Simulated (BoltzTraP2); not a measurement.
# GaP: Seebeck coefficient across the gap

GaP, hexagonal, space group P6₃mc (No. 186), a = 3.799 Å and c = 6.265 Å. Bands from the unnamed code with r²SCAN, interpolated and summed by BoltzTraP2 with a constant relaxation time.

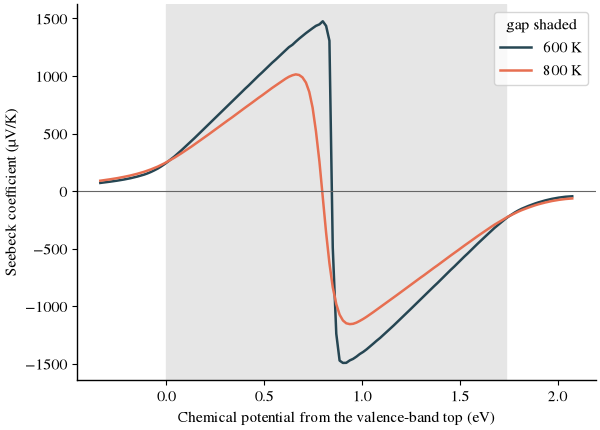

At 600 K S reaches 1476 µV/K on the hole side of the gap and −1493 µV/K on the electron side. It passes through zero at 0.85 eV, where the parts of holes and electrons cancel, close to the middle of the gap. The rule of Goldsmid and Sharp, E_g ≈ 2e|S|T at the largest |S|, gives 1.79 eV; the gap of these bands is 1.74 eV. r²SCAN tends to make gaps too small, and the peaks with them. GaP usually takes another structure.

Unless a measurement is named, the values are calculated.

Measured cost of this study's runs, whether or not they are used above (r2SCAN, GaP, 4 atoms), all on 2 threads of Arm Neoverse V2, shared host:

| program | run | k-mesh | cutoff | dense mesh | wall time |
| --- | --- | --- | --- | --- | --- |
| unnamed code | SCF | 9×9×4 | 500 eV | – | 7.6 s |
| unnamed code | SCF, dense-mesh levels and bands, from a saved state | 9×9×4 | 500 eV | 18×18×8 | 35 s |
| BoltzTraP2 | BoltzTraP2 interpolation and integration | – | – | 18×18×8 | 5.1 s |
